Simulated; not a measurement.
# The substitutional impurity P_N in GaN (P6_3mc) at charge 0

Wanted: the geometry of P_N at charge 0 in GaN (P6_3mc), and the states that it brings. We take a cell of 72 host atoms with 1 N taken out and 1 P put in.

Calculated with an electronic-structure code; plane-wave PAW DFT, r2SCAN; relaxation and single points of a defect supercell.

## 1. The starting structure

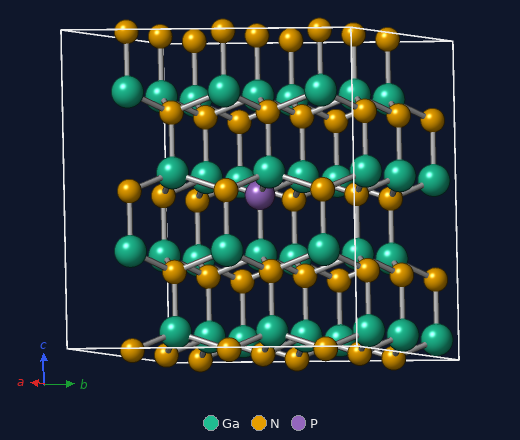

The cell as given, slightly off an axis (gallium teal, nitrogen orange, phosphorus purple). Some periodic images of atoms are drawn too.

The cell holds 72 atoms: 36 Ga, 35 N and 1 P. Its edges and angles: a = 9.550 Å, b = 9.550 Å, c = 10.368 Å, α = 90.0°, β = 90.0°, γ = 120.0°. It derives from GaN (space group P6_3mc). Nearest the centre at fractional (0.556, 0.444, 0.438): P35 at 0.00 Å, Ga26 at 1.95 Å, Ga58 at 1.95 Å, Ga34 at 1.95 Å, Ga33 at 1.95 Å, N28 at 3.18 Å, N32 at 3.18 Å, N60 at 3.18 Å.

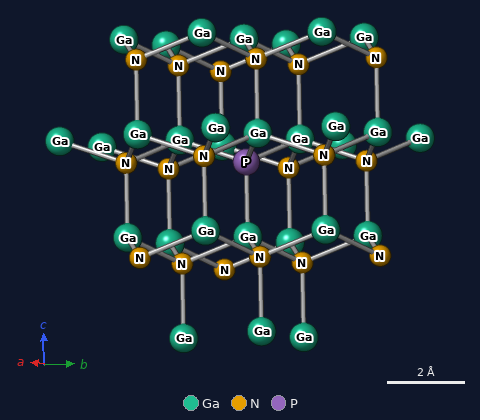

The atoms within 5 Å of the centre.

Coordinates:

```xyz
72
Lattice="9.5498 0.0000 0.0000 -4.7749 8.2704 0.0000 0.0000 0.0000 10.3677" Properties=species:S:1:pos:R:3 pbc="T T T"
Ga    1.5916    0.9189    2.5873
Ga    0.0000    1.8379    5.1792
N     1.5916    0.9189    4.5405
N     0.0000    1.8379    1.9486
Ga    1.5916    0.9189    7.7711
Ga    0.0000    1.8379   10.3630
N     1.5916    0.9189    9.7243
N     0.0000    1.8379    7.1324
Ga    0.0000    3.6757    2.5873
Ga   -1.5916    4.5947    5.1792
N     0.0000    3.6757    4.5405
N    -1.5916    4.5947    1.9486
Ga    0.0000    3.6757    7.7711
Ga   -1.5916    4.5947   10.3630
N     0.0000    3.6757    9.7243
N    -1.5916    4.5947    7.1324
Ga   -1.5916    6.4325    2.5873
Ga   -3.1833    7.3515    5.1792
N    -1.5916    6.4325    4.5405
N    -3.1833    7.3515    1.9486
Ga   -1.5916    6.4325    7.7711
Ga   -3.1833    7.3515   10.3630
N    -1.5916    6.4325    9.7243
N    -3.1833    7.3515    7.1324
Ga    4.7749    0.9189    2.5873
Ga    3.1833    1.8379    5.1792
N     4.7749    0.9189    4.5405
N     3.1833    1.8379    1.9486
Ga    4.7749    0.9189    7.7711
Ga    3.1833    1.8379   10.3630
N     4.7749    0.9189    9.7243
N     3.1833    1.8379    7.1324
Ga    3.1833    3.6757    2.5873
Ga    1.5916    4.5947    5.1792
P     3.1833    3.6757    4.5405
N     1.5916    4.5947    1.9486
Ga    3.1833    3.6757    7.7711
Ga    1.5916    4.5947   10.3630
N     3.1833    3.6757    9.7243
N     1.5916    4.5947    7.1324
Ga    1.5916    6.4325    2.5873
Ga    0.0000    7.3515    5.1792
N     1.5916    6.4325    4.5405
N     0.0000    7.3515    1.9486
Ga    1.5916    6.4325    7.7711
Ga    0.0000    7.3515   10.3630
N     1.5916    6.4325    9.7243
N     0.0000    7.3515    7.1324
Ga    7.9582    0.9189    2.5873
Ga    6.3665    1.8379    5.1792
N     7.9582    0.9189    4.5405
N     6.3665    1.8379    1.9486
Ga    7.9582    0.9189    7.7711
Ga    6.3665    1.8379   10.3630
N     7.9582    0.9189    9.7243
N     6.3665    1.8379    7.1324
Ga    6.3665    3.6757    2.5873
Ga    4.7749    4.5947    5.1792
N     6.3665    3.6757    4.5405
N     4.7749    4.5947    1.9486
Ga    6.3665    3.6757    7.7711
Ga    4.7749    4.5947   10.3630
N     6.3665    3.6757    9.7243
N     4.7749    4.5947    7.1324
Ga    4.7749    6.4325    2.5873
Ga    3.1833    7.3515    5.1792
N     4.7749    6.4325    4.5405
N     3.1833    7.3515    1.9486
Ga    4.7749    6.4325    7.7711
Ga    3.1833    7.3515   10.3630
N     4.7749    6.4325    9.7243
N     3.1833    7.3515    7.1324
```

Screening for the image-charge correction: ε∞ = (5.83, 5.83, 6.02), ε0 = (10.10, 10.10, 11.19), computed on the host (DFPT, PBEsol, on the r2SCAN cell), and a cell off the functional's own equilibrium shifts the ionic part.

The cell's shortest repeat is 9.5 Å.

## 2. Relaxation, r2SCAN

Each atom starts 0.05 Å or so off its site in a random direction: a symmetric start keeps its symmetry, and would miss off-centre moves and Jahn–Teller distortions. Forces are taken at one point at (¼, ¼, ¼).

Contents of q0.relax/input.yaml:

```yaml
crystal:
  lattice:
    - [3.18327254, 0.0, 0.0]
    - [-1.59163627, 2.75679489, 0.0]
    - [0.0, 0.0, 5.18383161]
  atoms:
    - { symbol: Ga, position: [0.66666667, 0.33333333, 0.49910624] }
    - { symbol: Ga, position: [0.33333333, 0.66666667, 0.99910624] }
    - { symbol: "N", position: [0.66666667, 0.33333333, 0.87589376] }
    - { symbol: "N", position: [0.33333333, 0.66666667, 0.37589376] }
  supercell: [3, 3, 2]
  defects: [{ substitution: { at: 34, symbol: P } }]
basis:
  ecutwfc: 500
  xc_grid: 2
hamiltonian:
  xc: r2scan
  pseudopotentials: { kind: paw, paw: { folder: soft_1 } }
kpoints:
  mp_grid: { grid: [1, 1, 1], shift: [0.25, 0.25, 0.25] }
scf:
  occupations: { method: fixed }
  max_iter: 60
output:
  forces: true
  charged_corrections: { epsilon: [5.83, 5.83, 6.02], static_epsilon: [10.1, 10.1, 11.19] }
relax:
  f_tol: 0.02
  max_steps: 80
  random_displacement: { amplitude: 0.05, seed: 5604 }
checkpoint:
  write: "../q0.relax.run"
  compress: false
  write_wavefunctions: true
  write_every: 100000
```

Command:

```bash
> dft run input.yaml --threads 8 --pin off --max-ram 15073MiB --backend cpu --events-out ev --progress --plain --runs-dir out
```

Numbers of over 12 decimals in the logs are rounded to 6 here.

The log of the run:

```text
[... repeated set-up lines and file paths are left out, and long positions are rounded to six places ...]
Engine: dft, aarch64-unknown-linux-gnu
Pseudopotentials: kind: paw
Pseudopotential: Ga, paw, valence charge 13, recommended cutoff 500 eV (meta_gga), soft_1/Ga.paw
Pseudopotential: N, paw, valence charge 5, recommended cutoff 500 eV (meta_gga), soft_1/N.paw
Pseudopotential: P, paw, valence charge 5, recommended cutoff 500 eV (meta_gga), soft_1/P.paw
Functional definition: r2SCAN
  parameter k0 = 0.174
  parameter k1 = 0.065
  parameter a1 = 4.9479
  exchange = r2scan_x(k0 = k0, k1 = k1, a1 = a1)
  correlation = r2scan_c
Crystal: 72 atoms, lattice volume = 818.845 Å³
Basis set: ecut = 500 eV, 20899 PW (Γ), exchange–correlation on 144×144×160 points (8 copies of the dense FFT grid, shifted against one another)
Bands: 396, of which v1, the nominal top of the filled ones, is band 324 counted from 1 (323 counted from 0)
Symmetry: 1 space group operations
k-points: 1
Non-local potential: Ga, projectors of the file, l = 0: 2, l = 1: 2, l = 2: 3, l = 3: 1
Non-local potential: N, projectors of the file, l = 0: 2, l = 1: 2, l = 2: 1
Non-local potential: P, projectors of the file, l = 0: 2, l = 1: 2, l = 2: 1
PAW form: soft (Blöchl's): semilocal exchange-correlation on the pseudo side does not see the compensation charge
PAW frozen core: Ga, regenerated for the run's functional (the file was generated under x = pbe(κ = 0.804, μ = 0.219515), c = pbe(β = 0.066725))
PAW frozen core: N, regenerated for the run's functional (the file was generated under x = pbe(κ = 0.804, μ = 0.219515), c = pbe(β = 0.066725))
PAW frozen core: P, regenerated for the run's functional (the file was generated under x = pbe(κ = 0.804, μ = 0.219515), c = pbe(β = 0.066725))
PAW one-centre angular grid: Ga, 590 points (default); XC on 160 Gauss nodes
PAW one-centre angular grid: N, 302 points (default); XC on 160 Gauss nodes
PAW one-centre angular grid: P, 302 points (default); XC on 160 Gauss nodes
Initial density: superposition of atomic densities (chi_scale 0.1, normalization cell, long waves kept (reshape's long-wave potential 0.29 eV rms))
Initial wavefunctions: pseudopotential atomic-orbital guess
Functional: x = r2scan, c = r2scan; τ floored in thin density (d = 2e-4 eV/Å³)
SCF iter   1: F=—  HF=-150734.984484 eV  |F-HF|=—  |Δ(HF+E_count)|=         —  Δρ=1.14e-1  dr2=8.76e1  dr2_τ=9.88e0  ethr=3.10e-3  ⟨swp⟩=5.0  Hψ=1161  notcnv=0  defer=64
preconditioner: auto → Resta (q_TF=auto, 2.624 Å⁻¹)  ε∞=4.4  [insulator: Δε(μ)=4.499 eV  Ē_g=17.816 eV  n_scr=236 (ndim 8)  ℏωp=33.0 eV  f_vac=0.000  ε∞_Penn≈4.4]
SCF iter   2: F=—  HF=-150717.186837 eV  |F-HF|=—  |Δ(HF+E_count)|=    1.78e1  Δρ=5.13e-2  dr2=1.35e1  dr2_τ=1.24e0  ethr=3.10e-3  ⟨swp⟩=3.0  Hψ=767  notcnv=0  defer=69
SCF iter   3: F=—  HF=-150718.150400 eV  |F-HF|=—  |Δ(HF+E_count)|=   9.64e-1  Δρ=1.73e-2  dr2=2.05e0  dr2_τ=1.57e-1  ethr=2.09e-3  ⟨swp⟩=3.0  Hψ=458  notcnv=0  defer=65
SCF iter   4: F=—  HF=-150718.037771 eV  |F-HF|=—  |Δ(HF+E_count)|=   1.13e-1  Δρ=3.73e-3  dr2=8.84e-2  dr2_τ=4.65e-3  ethr=3.16e-4  ⟨swp⟩=2.0  Hψ=545  notcnv=0  defer=68
SCF iter   5: F=—  HF=-150718.096671 eV  |F-HF|=—  |Δ(HF+E_count)|=   5.89e-2  Δρ=2.36e-3  dr2=3.08e-2  dr2_τ=1.54e-3  ethr=1.36e-5  ⟨swp⟩=3.0  Hψ=657  notcnv=0  defer=70
SCF iter   6: F=—  HF=-150718.073261 eV  |F-HF|=—  |Δ(HF+E_count)|=   2.34e-2  Δρ=4.25e-4  dr2=1.81e-3  dr2_τ=5.70e-5  ethr=4.75e-6  ⟨swp⟩=2.0  Hψ=656  notcnv=0  defer=70
SCF iter   7: F=—  HF=-150718.073886 eV  |F-HF|=—  |Δ(HF+E_count)|=   6.25e-4  Δρ=1.69e-4  dr2=2.48e-4  dr2_τ=2.29e-5  ethr=2.80e-7  ⟨swp⟩=2.0  Hψ=710  notcnv=0  defer=70
SCF iter   8: F=—  HF=-150718.073856 eV  |F-HF|=—  |Δ(HF+E_count)|=   2.99e-5  Δρ=5.91e-5  dr2=2.76e-5  dr2_τ=2.83e-6  ethr=3.83e-8  ⟨swp⟩=2.0  Hψ=643  notcnv=0  defer=70
SCF iter   9: F=-150718.073855 eV  HF=-150718.073858 eV  |F-HF|=2.87e-6  |Δ(HF+E_count)|=   2.08e-6  Δρ=2.35e-5  dr2=4.66e-6  dr2_τ=5.45e-7  ethr=1.54e-9  ⟨swp⟩=4.0  Hψ=1325  notcnv=0
SCF 1 converged in 9 iterations: F = -150718.073855 eV  dr2 = 4.66e-6
  greatest PAW one-centre occupation: 0.994 electrons in one spin orbital (limit 2), on the Ga atom at site 37 (counted from 0), in its partial waves of l = 2
relax step   1: F+E_penalty+E_count = -150718.07385498 eV  Δ(F+E_penalty+E_count) = +0.000e0 eV  max|allowed force component| = 8.807e0 eV/Å  Δτ_max = 0.0000 Å  (9 SCF iters, dr2 threshold 1.00e-5 eV, accepted)
[... the SCF cycles and remarks between the steps are left out from here to the last step ...]
relax step   2: F+E_penalty+E_count = -150722.71443887 eV  Δ(F+E_penalty+E_count) = -4.641e0 eV  max|allowed force component| = 1.664e0 eV/Å  Δτ_max = 0.1983 Å  (7 SCF iters, dr2 threshold 1.00e-4 eV, accepted)
relax step   3: F+E_penalty+E_count = -150723.53652251 eV  Δ(F+E_penalty+E_count) = -8.221e-1 eV  max|allowed force component| = 2.603e-1 eV/Å  Δτ_max = 0.1285 Å  (6 SCF iters, dr2 threshold 1.00e-4 eV, accepted)
relax step   4: F+E_penalty+E_count = -150723.54160783 eV  Δ(F+E_penalty+E_count) = -5.085e-3 eV  max|allowed force component| = 8.552e-2 eV/Å  Δτ_max = 0.0248 Å  (5 SCF iters, dr2 threshold 4.23e-6 eV, accepted)
relax step   5: F+E_penalty+E_count = -150723.54201865 eV  Δ(F+E_penalty+E_count) = -4.108e-4 eV  max|allowed force component| = 2.585e-2 eV/Å  Δτ_max = 0.0099 Å  (6 SCF iters, dr2 threshold 4.57e-7 eV, accepted)
SCF iter   1: F=—  HF=-150723.541472 eV  |F-HF|=—  |Δ(HF+E_count)|=         —  Δρ=3.27e-4  dr2=2.94e-4  dr2_τ=8.72e-4  ethr=4.33e-7  ⟨swp⟩=4.0  Hψ=895  notcnv=0  defer=70
SCF iter   2: F=—  HF=-150723.541725 eV  |F-HF|=—  |Δ(HF+E_count)|=   2.53e-4  Δρ=1.73e-4  dr2=8.34e-5  dr2_τ=1.18e-6  ethr=4.53e-8  ⟨swp⟩=2.0  Hψ=756  notcnv=0  defer=68
SCF iter   3: F=—  HF=-150723.542242 eV  |F-HF|=—  |Δ(HF+E_count)|=   5.17e-4  Δρ=2.34e-5  dr2=4.35e-6  dr2_τ=5.12e-7  ethr=1.29e-8  ⟨swp⟩=2.0  Hψ=620  notcnv=0  defer=67
SCF iter   4: F=—  HF=-150723.542244 eV  |F-HF|=—  |Δ(HF+E_count)|=   1.51e-6  Δρ=1.33e-5  dr2=1.25e-6  dr2_τ=2.08e-7  ethr=6.72e-10  ⟨swp⟩=3.0  Hψ=655  notcnv=0  defer=67
SCF iter   5: F=—  HF=-150723.542243 eV  |F-HF|=—  |Δ(HF+E_count)|=   1.26e-7  Δρ=3.81e-6  dr2=1.09e-7  dr2_τ=4.91e-9  ethr=1.93e-10  ⟨swp⟩=2.0  Hψ=654  notcnv=0  defer=67
SCF iter   6: F=-150723.542244 eV  HF=-150723.542244 eV  |F-HF|=9.55e-9  |Δ(HF+E_count)|=   3.18e-8  Δρ=1.21e-6  dr2=8.51e-9  dr2_τ=7.19e-10  ethr=1.54e-11  ⟨swp⟩=4.0  Hψ=1337  notcnv=0
SCF 6 converged in 6 iterations: F = -150723.542244 eV  dr2 = 8.51e-9
relax step   6: F+E_penalty+E_count = -150723.54224351 eV  Δ(F+E_penalty+E_count) = -2.249e-4 eV  max|allowed force component| = 2.500e-3 eV/Å  Δτ_max = 0.0028 Å  (6 SCF iters, accepted)
NSCF: frozen V_eff on 1 k-points
the band table was solved once a step of the walk had ended and its energy, with any forces and stress, was formed, with the checks that follow a solve (1498 applications of the Hamiltonian). They found nothing against the state; [...]
iter 1 solved again at ethr=1.32e-12 eV; its pass at ethr=3.10e-3 eV (dr2=8.54e-9 eV) is discarded
SCF iter   1: F=—  HF=-150723.542244 eV  |F-HF|=—  |Δ(HF+E_count)|=         —  Δρ=1.21e-6  dr2=8.52e-9  dr2_τ=7.19e-10  ethr=1.32e-12  ⟨swp⟩=2.0  Hψ=1423  notcnv=0
SCF iter   2: F=-150723.542244 eV  HF=-150723.542244 eV  |F-HF|=1.40e-9  |Δ(HF+E_count)|=   1.92e-9  Δρ=5.38e-7  dr2=1.93e-9  dr2_τ=1.22e-10  ethr=1.31e-12  ⟨swp⟩=3.0  Hψ=1047  notcnv=0
SCF 7 converged in 2 iterations: F = -150723.542244 eV  dr2 = 1.93e-9
NSCF: frozen V_eff on 1 k-points
the band table was solved once a step of the walk had ended and its energy, with any forces and stress, was formed, with the checks that follow a solve (1119 applications of the Hamiltonian). They found nothing against the state; [...]
SCF converged after 2 iterations
Free energy (F): -150723.542244 eV
Harris-Foulkes:  -150723.542244 eV  (|F-HF|=1.40e-9)
Internal energy: -150723.542244 eV  (E = F + TS)
E sigma→0 (E₀):  -150723.542244 eV
Fermi energy:    9.622643 eV
--- Per-component energies (eV) ---
  E_band       = -458.719717
  E_kinetic    = 8619.454912
  E_local      = -51069.078497  (includes V_loc(G=0)·N_el)
  E_nonlocal   = -1912.393143
  E_hartree    = 32461.788034
  E_xc         = -4191.163224
  E_vxc        = -5038.252961  (∫ρ·V_xc dr)
  E_paw        = -77523.829423  (= ΣΔE_a)
  E_vpaw       = -16255.450883  (= ΣTr[D̂ρ^β])
  E_aug_tail   = 0.000925  (compensation charges beyond the density's cutoff)
  E_vtau       = 273.424479  (kinetic-family band-sum trace: ∫τ·v_τ [+ j·A + Jᵃ·Aᵃ] dr)
  E_ewald      = -57083.685864
  E_core_change = -24.635962  (= ΣΔE_core)
  E_smearing   = -0.000000  (= −TS)
  E_closure    = 0.000000  (closes the sum)
  Σ components = -150723.542244   (vs F -150723.542244, Δ=0.00e0)
--- Forces (eV/Å), atoms counted from 1 ---
  atom   1  Ga     0.00002023     0.00001355    -0.00001677
  atom   2  Ga    -0.00003547     0.00022976     0.00008360
  [... 23 atoms left out ...]
  atom  26  Ga    -0.00036728    -0.00052858     0.00232599
  [... 1 atom left out ...]
  atom  28  N      0.00022551    -0.00049565    -0.00001645
  [... 3 atoms left out ...]
  atom  32  N      0.00001821     0.00070390    -0.00179590
  atom  33  Ga     0.00041889    -0.00027958     0.00261222
  atom  34  Ga    -0.00080181     0.00061133     0.00175758
  atom  35  P     -0.00040543     0.00023850    -0.00181334
  atom  36  N      0.00005548    -0.00037063     0.00016785
  [... 21 atoms left out ...]
  atom  58  Ga     0.00008117     0.00061788     0.00213062
  [... 1 atom left out ...]
  atom  60  N      0.00025588    -0.00005141    -0.00022256
  [... 3 atoms left out ...]
  atom  64  N     -0.00058337    -0.00049715    -0.00173009
  [... 8 atoms left out ...]
  max |Σ_I F_I| component: 8.82e-3 eV/Å
--- Band table (eV) ---
  k-point 0: bands = ["-7.0527", "-6.8512", "-6.8256", "-6.7571", [... 388 left out ...] "18.7696", "18.8399", "18.9582", "18.9629"]
--- Relaxed structure (6 steps of the walk, 6 accepted, 0 SCFs on fresh bases) ---
  F+E_penalty+E_count = -150723.54224351 eV   max|allowed force component| = 2.500e-3 eV/Å
  atoms:
    - { symbol: Ga, position: [0.223804, 0.111338, 0.249184] }
    - { symbol: Ga, position: [0.111660, 0.222810, 0.499465] }
    [... 23 atoms left out ...]
    - { symbol: Ga, position: [0.432045, 0.197385, 0.508463] }
    [... 1 atom left out ...]
    - { symbol: N, position: [0.442261, 0.216799, 0.179776] }
    [... 3 atoms left out ...]
    - { symbol: N, position: [0.442265, 0.216853, 0.694572] }
    - { symbol: Ga, position: [0.556269, 0.444365, 0.222344] }
    - { symbol: Ga, position: [0.431978, 0.568624, 0.508419] }
    - { symbol: P, position: [0.555665, 0.444843, 0.435034] }
    - { symbol: N, position: [0.442475, 0.558166, 0.179910] }
    [... 21 atoms left out ...]
    - { symbol: Ga, position: [0.803174, 0.568523, 0.508421] }
    [... 1 atom left out ...]
    - { symbol: N, position: [0.783797, 0.558310, 0.179760] }
    [... 3 atoms left out ...]
    - { symbol: N, position: [0.783713, 0.558332, 0.694541] }
    [... 8 atoms left out ...]
```

It took 1.8 min on 8 threads of Arm Neoverse V1, shared host; peak memory 2.9 GiB; 14 min of CPU time.

Step by step:

| step | energy less that of the first step (eV) | largest force component (eV/Å) |
| --- | --- | --- |
| 1 | 0.0000 | 8.8070 |
| 2 | -4.6406 | 1.6642 |
| 3 | -5.4627 | 0.2603 |
| 4 | -5.4678 | 0.0855 |
| 5 | -5.4682 | 0.0259 |
| 6 | -5.4684 | 0.0025 |

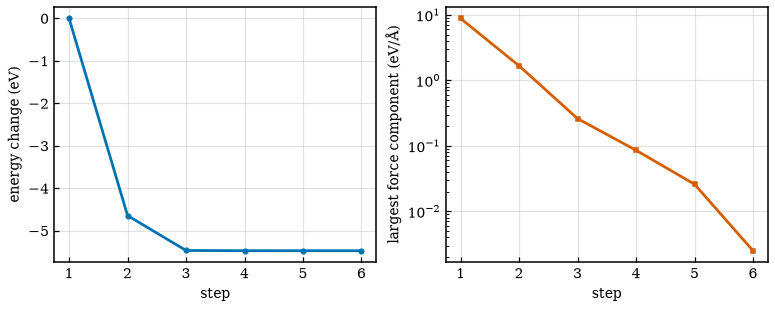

Energy and largest force along the relaxation.

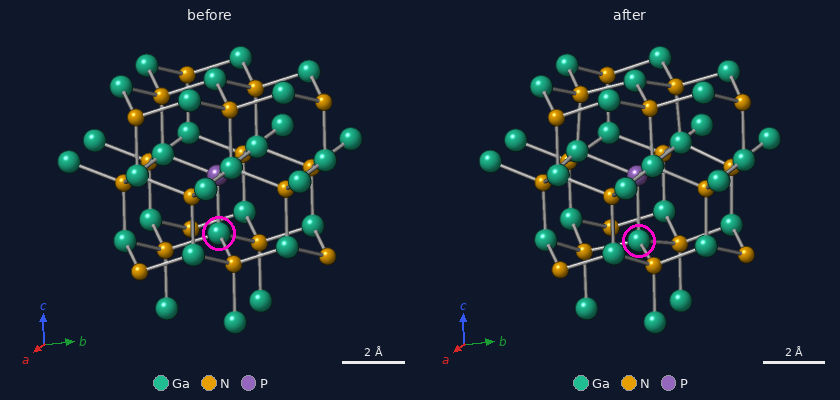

Before and after: the atoms that start within 5 Å of the centre. Ga33, which moves most, is ringed if it is among them.

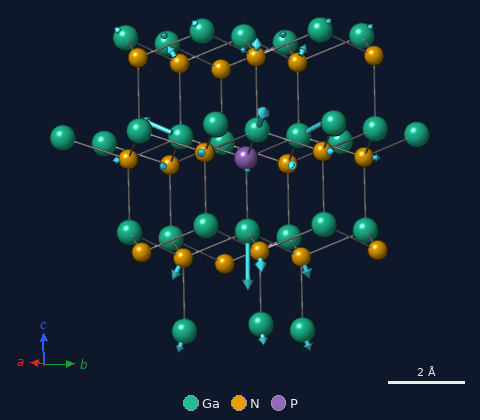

Displacements in the relaxation from the typed sites near the centre, exaggerated, the mean shift taken out; the longest in the cell stands for 0.28 Å.

The atoms that moved most (Å, from the sites as typed, ahead of the random displacement, the mean shift of all atoms taken out):

| atom | dx | dy | dz | length |
| --- | --- | --- | --- | --- |
| Ga33 | 0.005 | -0.002 | -0.283 | 0.283 |
| Ga34 | -0.184 | 0.106 | 0.091 | 0.231 |
| Ga26 | -0.002 | -0.207 | 0.092 | 0.227 |
| Ga58 | 0.178 | 0.105 | 0.092 | 0.226 |
| N60 | 0.042 | 0.021 | -0.085 | 0.097 |
| N28 | 0.003 | -0.047 | -0.085 | 0.097 |
| N36 | -0.034 | 0.020 | -0.084 | 0.092 |
| N32 | 0.002 | -0.046 | 0.068 | 0.082 |

The largest force component ends at 0.0025 eV/Å, within the tolerance of 0.02 eV/Å. The energy fell by 5.47 eV, counted from the randomly displaced start.

Neighbours of P35 at the end:

| atom | distance (Å) |
| --- | --- |
| Ga34 | 2.183 |
| Ga26 | 2.184 |
| Ga58 | 2.184 |
| Ga33 | 2.205 |
| Ga37 | 3.226 |
| N3 | 3.229 |
| N67 | 3.230 |
| N11 | 3.231 |
| N27 | 3.231 |
| N43 | 3.231 |
| N59 | 3.231 |
| N36 | 3.241 |
| N28 | 3.250 |
| N60 | 3.250 |
| N40 | 3.279 |
| N32 | 3.286 |

(Continued in part 2 of 2.)

[Logs are printed without paths, hosts, clocks, repeated set-up lines and the standing remarks that a program may print on its own settings, such as how far it seeks lower states.]

[Hosts, paths, dates, database ids (printed as entryN), source tags and the programs' standing remarks are cut or masked in the printed files.]

[A defect's name tells the site on which it was built; relaxed atoms can leave that site.]

[For some hosts the program warned that the k-mesh of the response run may be too coarse for force constants and the static dielectric constant; such warnings are not shown here.]
